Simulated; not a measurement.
# How BAs refracts light

BAs in the cubic space group F4̄3m, a = 4.777 Å. The program computed the response with PBE, for independent particles, on a mesh of 10 × 10 × 10 k-points, with Gaussian lines of 0.25 eV full width. The curves follow from the dielectric function.

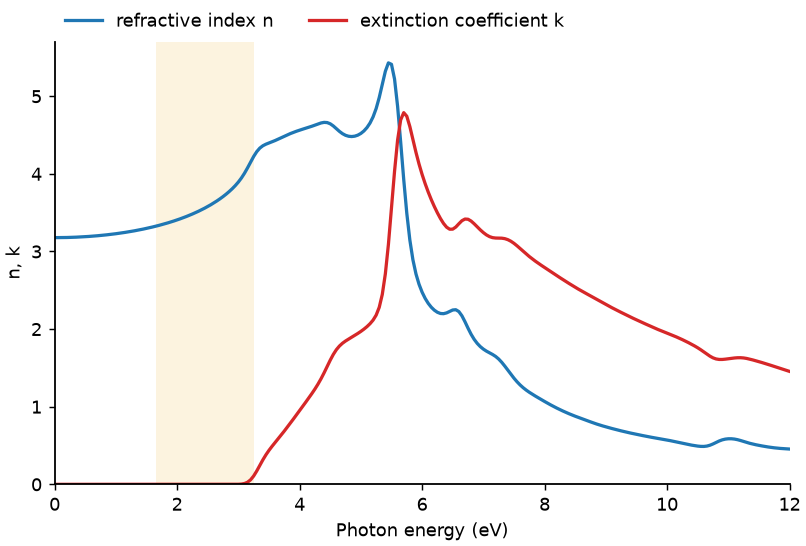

Far below the gap n is 3.18, and at 2 eV it has grown to 3.41. The smallest vertical gap on the mesh is 3.28 eV. n is largest at 5.5 eV, with 5.43. k, which sets how fast the wave dies away, is largest at 5.7 eV (4.79). Visible light is shaded.

Weak waves in the curves can still stem from the k-mesh. Excitons are missing, so measured absorption is stronger near its onset. Local fields are left out too. The smallest gap of all, 1.20 eV on the mesh, is indirect; the weak absorption that sets in there needs phonons and is missing here. PBE as a rule gives too small gaps, so direct absorption probably starts at a higher energy in the real crystal.

Measured cost: 3.6 s on 4 threads of Intel Xeon Platinum 8488C (Sapphire Rapids), shared host (SCF and optical response, PBE, BAs, 2 atoms, k-mesh 8×8×8, cutoff 420 eV, dense mesh 10×10×10).
